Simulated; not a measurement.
# Run report: YbAl$_{2}$Si$_{2}$, geometry relaxation

The run: geometry relaxation of YbAl$_{2}$Si$_{2}$ (5 atoms in the cell). Method and program: DFT PBEsol, scalar-relativistic, plane waves, PAW, no spin polarisation.

The structure derives from a Materials Project entry. Figures and captions count atoms from 1; the log counts them from 0 in places.

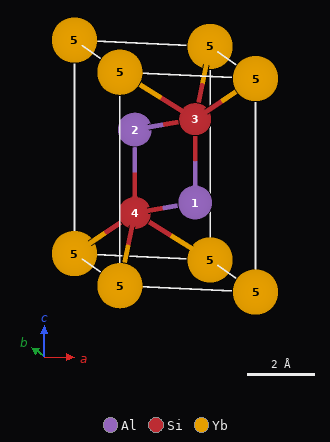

The structure as given in the input (ball-and-stick view of the cell of the calculation, seen slightly off an axis; atoms are numbered from 1 in the order of the input).

Input
```yaml
crystal:
  lattice:
    - [4.1310701268, 0.0, 0.0]
    - [-2.0655350634, 3.5776116746, 0.0]
    - [0.0, 0.0, 6.5907968746]
  atoms:
    - { symbol: Al, position: [0.6666666667, 0.3333333333, 0.359029168] }
    - { symbol: Al, position: [0.3333333333, 0.6666666667, 0.640970832] }
    - { symbol: Si, position: [0.6666666667, 0.3333333333, 0.7497911812] }
    - { symbol: Si, position: [0.3333333333, 0.6666666667, 0.2502088188] }
    - { symbol: Yb, position: [0.0, 0.0, 0.0] }
basis:
  ecutwfc: 420
kpoints:
  mp_grid: { grid: [9, 9, 6] }
hamiltonian:
  xc: pbesol
scf:
  occupations: { method: gaussian, width: 0.05 }
output:
  forces: true
  stress: true
  eigenvalues: true
relax:
  adjacent_minimum: "off"
  f_tol: 0.005
  max_steps: 80
  cell: { stress_tol: 0.05 }
```

Run as:
```bash
dft run input.yaml --threads 8 --pin off --max-ram 14336MiB --backend cpu --events-out ev --progress --plain --runs-dir out
```

Output
```
Engine: dft, aarch64-unknown-linux-gnu
Pseudopotentials: kind: paw
Pseudopotential: Al, paw, valence charge 3, recommended cutoff 420 eV (normal), Al.paw
Pseudopotential: Si, paw, valence charge 4, recommended cutoff 420 eV (normal), Si.paw
Pseudopotential: Yb, paw, valence charge 24, recommended cutoff 420 eV (normal), Yb.paw
Functional definition: PBEsol
  exchange = pbesol_x
  correlation = pbesol_c
Crystal: 5 atoms, lattice volume = 97.408 Å³
Basis set: ecut = 420 eV, 1895 PW (Γ), exchange–correlation on 60×60×90 points (8 copies of the dense FFT grid, shifted against one another)
Bands: 24, of which v1, the nominal top of the filled ones, is band 19 counted from 1 (18 counted from 0)
Symmetry: 12 space group operations
Space group: P-3m1 (ITA 164), of the structure as read, at distance tolerance 4.6e-5 Å
k-points: 62 of 486
Non-local potential: Al, projectors of the file, l = 0: 2, l = 1: 2, l = 2: 1
Non-local potential: Si, projectors of the file, l = 0: 2, l = 1: 2, l = 2: 2
Non-local potential: Yb, projectors of the file, l = 0: 3, l = 1: 2, l = 2: 2, l = 3: 3
PAW form: soft (Blöchl's): semilocal exchange-correlation on the pseudo side does not see the compensation charge
PAW frozen core: Al, regenerated for the run's functional, and the local potential with it (the file was generated under x = pbe(κ = 0.804, μ = 0.2195149727645171), c = pbe(β = 0.06672455060314922))
PAW frozen core: Si, regenerated for the run's functional, and the local potential with it (the file was generated under x = pbe(κ = 0.804, μ = 0.2195149727645171), c = pbe(β = 0.06672455060314922))
PAW frozen core: Yb, regenerated for the run's functional, and the local potential with it (the file was generated under x = pbe(κ = 0.804, μ = 0.2195149727645171), c = pbe(β = 0.06672455060314922))
PAW one-centre angular grid: Al, 110 points (default); XC on 64 Gauss nodes
PAW one-centre angular grid: Si, 110 points (default); XC on 64 Gauss nodes
PAW one-centre angular grid: Yb, 590 points (default); XC on 64 Gauss nodes
Initial density: superposition of atomic densities (neutral atoms: chi_scale 0, normalization atom), corrected by the library's trained network
Initial wavefunctions: pseudopotential atomic-orbital guess
Functional: x = pbesol(κ = 0.804, μ = 0.12345679012345678), c = pbesol(β = 0.046)
SCF iter   1: F=—  HF=-15970.422661 eV  |F-HF|=—  |Δ(HF+E_count)|=         —  Δρ=1.14e-2  dr2=1.69e-1  ethr=1.77e-3  ⟨swp⟩=7.7  Hψ=8513  notcnv=0
preconditioner: auto → Kerker (q_TF=auto, 2.332 Å⁻¹)  [metal: Δε(μ)=0.030 eV  Ē_g=4.866 eV  σ=0.050 eV  W_gap=0.33  n_scr=22 (ndim 8)  ℏωp=20.6 eV  f_vac=0.000  D(μ)=1.45/eV (n_scr^D=2)]
SCF iter   2: F=—  HF=-15970.411303 eV  |F-HF|=—  |Δ(HF+E_count)|=   1.14e-2  Δρ=3.48e-3  dr2=2.34e-2  ethr=4.46e-4  ⟨swp⟩=2.1  Hψ=2465  notcnv=0  defer=17
SCF iter   3: F=—  HF=-15970.407076 eV  |F-HF|=—  |Δ(HF+E_count)|=   4.23e-3  Δρ=1.07e-3  dr2=2.88e-3  ethr=6.17e-5  ⟨swp⟩=2.1  Hψ=2372  notcnv=0  defer=36
SCF iter   4: F=—  HF=-15970.406922 eV  |F-HF|=—  |Δ(HF+E_count)|=   1.53e-4  Δρ=4.32e-4  dr2=1.82e-4  ethr=7.59e-6  ⟨swp⟩=2.3  Hψ=2359  notcnv=0  defer=36
SCF iter   5: F=—  HF=-15970.406914 eV  |F-HF|=—  |Δ(HF+E_count)|=   8.15e-6  Δρ=1.15e-4  dr2=2.08e-5  ethr=4.79e-7  ⟨swp⟩=2.7  Hψ=2513  notcnv=0  defer=36
SCF iter   6: F=—  HF=-15970.406891 eV  |F-HF|=—  |Δ(HF+E_count)|=   2.33e-5  Δρ=3.37e-5  dr2=2.22e-6  ethr=5.47e-8  ⟨swp⟩=2.0  Hψ=2361  notcnv=0  defer=36
SCF iter   7: F=—  HF=-15970.406891 eV  |F-HF|=—  |Δ(HF+E_count)|=   6.09e-8  Δρ=1.73e-5  dr2=4.00e-7  ethr=5.85e-9  ⟨swp⟩=2.0  Hψ=2614  notcnv=0  defer=37
SCF iter   8: F=—  HF=-15970.406890 eV  |F-HF|=—  |Δ(HF+E_count)|=   6.68e-8  Δρ=5.40e-6  dr2=5.81e-8  ethr=2.63e-10  ⟨swp⟩=11.2  Hψ=9271  notcnv=0
SCF iter   9: F=-15970.406890 eV  HF=-15970.406890 eV  |F-HF|=1.00e-8  |Δ(HF+E_count)|=   2.10e-8  Δρ=2.37e-6  dr2=1.37e-8  ethr=1.53e-10  ⟨swp⟩=5.6  Hψ=6291  notcnv=0
SCF 1 converged in 9 iterations: F = -15970.406890 eV  dr2 = 1.37e-8
  greatest PAW one-centre occupation: 0.997 electrons in one spin orbital (limit 2), on the Yb atom at site 4 (counted from 0), in its partial waves of l = 0
relax step   1: F+E_penalty+E_count = -15970.40689041 eV  Δ(F+E_penalty+E_count) = +0.000e0 eV  max|allowed force component| = 7.145e-4 eV/Å  Δτ_max = 0.0000 Å  P = -0.022 GPa  Ω = 97.408 Å³  (9 SCF iters, dr2 threshold 1.00e-7 eV, accepted)
Initial density: handed on by an earlier stage of this run
Initial wavefunctions: pseudopotential atomic-orbital guess (no wavefunctions were taken with the density)
iter 1 solved again at ethr=4.20e-6 eV; its pass at ethr=3.10e-3 eV (dr2=1.60e-3 eV) is discarded
SCF iter   1: F=—  HF=-15970.406916 eV  |F-HF|=—  |Δ(HF+E_count)|=         —  Δρ=6.29e-6  dr2=4.54e-8  ethr=4.20e-6  ⟨swp⟩=3.0  Hψ=12127  notcnv=0
eigensolver tolerance schedule: the retry pair's looser diagonalisation over-reported the residual by 35109.40 of it (diagonalisation noise at an unbounded share of the residual, at the tolerance the schedule requests for it); recorded, not acted on — ethr = c·dr2/N_el stays at c = 1.0e-1
preconditioner: auto → Kerker (q_TF=auto, 2.332 Å⁻¹)  [metal: Δε(μ)=0.006 eV  Ē_g=4.810 eV  σ=0.050 eV  W_gap=0.06  n_scr=22 (ndim 8)  ℏωp=20.6 eV  f_vac=0.000  D(μ)=1.95/eV (n_scr^D=8)]
SCF iter   2: F=—  HF=-15970.406890 eV  |F-HF|=—  |Δ(HF+E_count)|=   2.60e-5  Δρ=4.97e-6  dr2=3.73e-8  ethr=1.20e-10  ⟨swp⟩=4.2  Hψ=4884  notcnv=0
SCF iter   3: F=—  HF=-15970.406890 eV  |F-HF|=—  |Δ(HF+E_count)|=   2.47e-9  Δρ=3.01e-6  dr2=1.63e-8  ethr=9.82e-11  ⟨swp⟩=1.0  Hψ=1488  notcnv=0
SCF iter   4: F=—  HF=-15970.406890 eV  |F-HF|=—  |Δ(HF+E_count)|=   2.10e-9  Δρ=8.36e-7  dr2=9.68e-10  ethr=4.28e-11  ⟨swp⟩=2.3  Hψ=2140  notcnv=0
SCF iter   5: F=—  HF=-15970.406890 eV  |F-HF|=—  |Δ(HF+E_count)|=  1.71e-10  Δρ=7.80e-7  dr2=7.36e-10  ethr=2.55e-12  ⟨swp⟩=2.1  Hψ=2236  notcnv=0
SCF iter   6: F=—  HF=-15970.406890 eV  |F-HF|=—  |Δ(HF+E_count)|=  1.56e-10  Δρ=5.99e-7  dr2=4.37e-10  ethr=1.94e-12  ⟨swp⟩=1.4  Hψ=1691  notcnv=0
SCF iter   7: F=—  HF=-15970.406890 eV  |F-HF|=—  |Δ(HF+E_count)|=  1.64e-11  Δρ=5.68e-7  dr2=3.96e-10  ethr=1.15e-12  ⟨swp⟩=1.0  Hψ=1489  notcnv=0
SCF iter   8: F=—  HF=-15970.406890 eV  |F-HF|=—  |Δ(HF+E_count)|=  9.64e-11  Δρ=2.82e-7  dr2=9.88e-11  ethr=1.04e-12  ⟨swp⟩=2.1  Hψ=2420  notcnv=0
SCF iter   9: F=-15970.406890 eV  HF=-15970.406890 eV  |F-HF|=1.82e-12  |Δ(HF+E_count)|=  2.73e-11  Δρ=4.70e-8  dr2=2.69e-12  ethr=1.00e-12  ⟨swp⟩=5.6  Hψ=6747  notcnv=0
SCF 2 converged in 9 iterations: F = -15970.406890 eV  dr2 = 2.69e-12
relax step   2: F+E_penalty+E_count = -15970.40689042 eV  Δ(F+E_penalty+E_count) = -8.898e-9 eV  max|allowed force component| = 7.413e-4 eV/Å  Δτ_max = 0.0000 Å  P = -0.022 GPa  Ω = 97.408 Å³  stress off target by 3.17e-2 GPa  SCF on the basis re-selected at this cell (its energy is not comparable with the rows above)  (9 SCF iters)
```

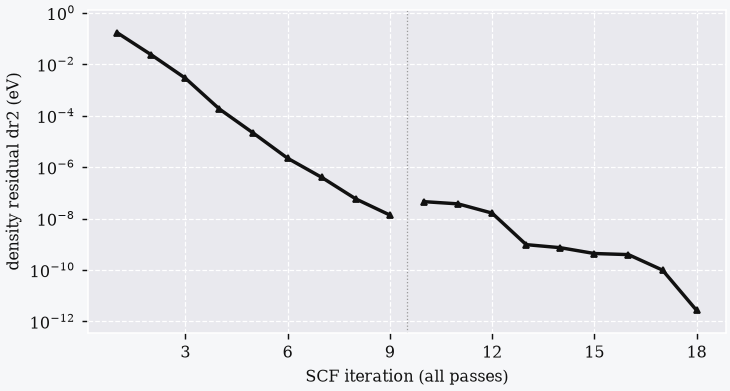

Convergence of the self-consistent field: density residual dr2 against the SCF iteration. The dotted lines part the SCF passes of the relaxation: geometry steps, rejected trials and re-solves on a re-selected basis. The passes take 9 and 9 iterations.

```
basis re-selected at this cell: Δ(F+E_penalty+E_count) = -8.898e-9 eV, ΔP = +0.000 GPa vs the last step (what re-selecting the basis moved, of the pressure what is left beyond the Pulay correction that the steps carried, after the strain that the cell walked since its last selection, with what the two solves' SCF thresholds leave and, on support functions, any second-order correction that the steps lacked; it is no measure of the basis error at this ecutwfc). This SCF's stress stands 3.17e-2 GPa from its target on what of the cell is left free (relax.cell.stress_tol is 5.00e-2 GPa) and its largest allowed force component is 7.41e-4 eV/Å (relax.f_tol is 5.00e-3 eV/Å): within both
SCF converged after 9 iterations
Free energy (F): -15970.406890 eV
Harris-Foulkes:  -15970.406890 eV  (|F-HF|=1.82e-12)
Internal energy: -15970.404448 eV  (E = F + TS)
E sigma→0 (E₀):  -15970.405669 eV
Entropy (-TS):   -0.002442 eV (-0.488 meV/atom)
Fermi energy:    9.154530 eV
--- Per-component energies (eV) ---
  E_band       = 28.769281
  E_kinetic    = 488.671169
  E_local      = -7813.523149  (includes V_loc(G=0)·N_el)
  E_nonlocal   = 617.503301
  E_hartree    = 3492.170628
  E_xc         = -353.878434
  E_vxc        = -359.560460  (∫ρ·V_xc dr)
  E_paw        = -9138.562027  (= ΣΔE_a)
  E_vpaw       = 111.337248  (= ΣTr[D̂ρ^β])
  E_aug_tail   = 0.000010  (compensation charges beyond the density's cutoff)
  E_ewald      = -3264.016539
  E_core_change = 1.230593  (= ΣΔE_core)
  E_smearing   = -0.002442  (= −TS)
  E_closure    = 0.000000  (closes the sum)
  Σ components = -15970.406890   (vs F -15970.406890, Δ=0.00e0)
--- Forces (eV/Å), atoms counted from 1 ---
  atom   1  Al    -0.00000000    -0.00000000    -0.00074125
  atom   2  Al    -0.00000000     0.00000000     0.00074125
  atom   3  Si     0.00000000    -0.00000000     0.00052742
  atom   4  Si    -0.00000000     0.00000000    -0.00052742
  atom   5  Yb     0.00000000    -0.00000000     0.00000000
  max |Σ_I F_I| component: 1.85e-17 eV/Å
--- Stress (GPa, compression-positive) ---
       -0.017089       0.000000      -0.000000
        0.000000      -0.017089       0.000000
       -0.000000       0.000000      -0.031738
  P = ⅓ Tr σ = -0.0220 GPa (-0.220 kbar)
--- Band table (eV; the first three rows and the last of 62) ---
  k-point 0: bands = ["-42.0109", "-14.4190", "-14.3019", "-14.3019", "-1.6903", "0.8951", "3.5272", "7.3435", "7.3435", "8.5334", "8.5334", "8.5959", "8.7959", "8.8520", "8.8520", "8.9452", "9.3777", "9.6967", "9.6967", "10.6191", "10.6544", "10.7973", "10.7973", "11.7171"]
  k-point 1: bands = ["-42.0109", "-14.4192", "-14.3019", "-14.3019", "-1.6077", "0.5871", "3.9837", "7.4128", "7.4128", "8.4850", "8.4850", "8.4964", "8.7605", "8.8545", "8.8545", "8.9452", "9.1758", "9.4285", "9.4285", "9.8456", "10.7734", "10.7734", "11.1912", "11.6720"]
  k-point 2: bands = ["-42.0109", "-14.4195", "-14.3019", "-14.3019", "-1.3891", "0.0375", "4.9942", "7.5954", "7.6113", "7.6113", "8.2936", "8.2936", "8.7477", "8.8590", "8.8590", "8.9452", "8.9479", "9.1073", "9.1073", "9.6868", "10.5280", "10.5280", "11.2339", "12.3562"]
  k-point 61: bands = ["-42.0081", "-14.3927", "-14.3813", "-14.3813", "1.0518", "1.0518", "3.6211", "3.6211", "4.9389", "5.5563", "7.4843", "7.4843", "8.8265", "8.8265", "8.8564", "8.8876", "8.9088", "8.9088", "8.9325", "10.5478", "10.5478", "12.5328", "12.6452", "13.8522"]
--- Relaxed structure (1 steps of the walk, 1 accepted, 1 SCFs on fresh bases) ---
  F+E_penalty+E_count = -15970.40689042 eV   max|allowed force component| = 7.413e-4 eV/Å   (the final SCF, on the basis selected at the relaxed cell)
  cell:  # Å, volume = 97.4078 Å³
    - [4.131070126786258, 0.0, 0.0]
    - [-2.065535063393129, 3.577611674611901, 0.0]
    - [0.0, 0.0, 6.5907968746]
  atoms:
    - { symbol: Al, position: [0.6666666666666667, 0.33333333333333337, 0.35902916799999995] }
    - { symbol: Al, position: [0.33333333333333337, 0.6666666666666667, 0.640970832] }
    - { symbol: Si, position: [0.6666666666666667, 0.33333333333333337, 0.7497911811999999] }
    - { symbol: Si, position: [0.33333333333333337, 0.6666666666666667, 0.25020881879999995] }
    - { symbol: Yb, position: [0.0, 0.0, 0.0] }
```

Trajectory as extended XYZ (Å, eV, eV/Å), 2 frames, from step=1 to step=2
```
5
Lattice="4.1311 0.0000 0.0000 -2.0655 3.5776 0.0000 0.0000 0.0000 6.5908" Properties=species:S:1:pos:R:3:forces:R:3 step=1 energy=-15970.40689 pressure_GPa=-0.02
Al    2.0655    1.1925    2.3663    0.0000   0.0000  -0.0007
Al    0.0000    2.3851    4.2245    0.0000   0.0000   0.0007
Si    2.0655    1.1925    4.9417    0.0000   0.0000   0.0005
Si    0.0000    2.3851    1.6491    0.0000   0.0000  -0.0005
Yb    0.0000    0.0000    0.0000    0.0000   0.0000   0.0000
5
Lattice="4.1311 0.0000 0.0000 -2.0655 3.5776 0.0000 0.0000 0.0000 6.5908" Properties=species:S:1:pos:R:3:forces:R:3 step=2 energy=-15970.40689 pressure_GPa=-0.02
Al    2.0655    1.1925    2.3663    0.0000   0.0000  -0.0007
Al    0.0000    2.3851    4.2245    0.0000   0.0000   0.0007
Si    2.0655    1.1925    4.9417    0.0000   0.0000   0.0005
Si    0.0000    2.3851    1.6491    0.0000   0.0000  -0.0005
Yb    0.0000    0.0000    0.0000    0.0000   0.0000   0.0000
```

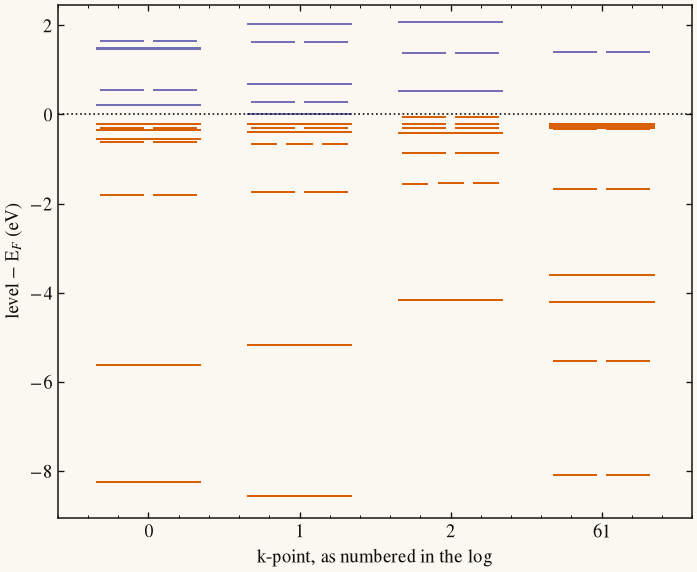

Kohn–Sham levels near the Fermi level (dotted) at the few k-points that the log prints; levels within 0.02 eV of each other stand side by side. The system is metallic on the full mesh.

Summary

- outcome: converged
- space group (tolerance 0.01 Å): P-3m1 (164)
- electrons treated: 38
- free energy: −15970.4069 eV
- Fermi energy: 9.155 eV
- gap on the k-point mesh: none (metallic)
- pressure: −0.02 GPa
- final volume: 97.41 Å³
- largest force (length of the vector) at the end: 0.001 eV/Å
- final cell: a = 4.131 Å, b = 4.131 Å, c = 6.591 Å, α = 90.00°, β = 90.00°, γ = 120.00°
- hardware: 8 threads of Arm Neoverse V1, 24 GiB of memory available, shared host
- wall time: 3.6 s (CPU time 25 s)
- peak memory: 0.57 GiB
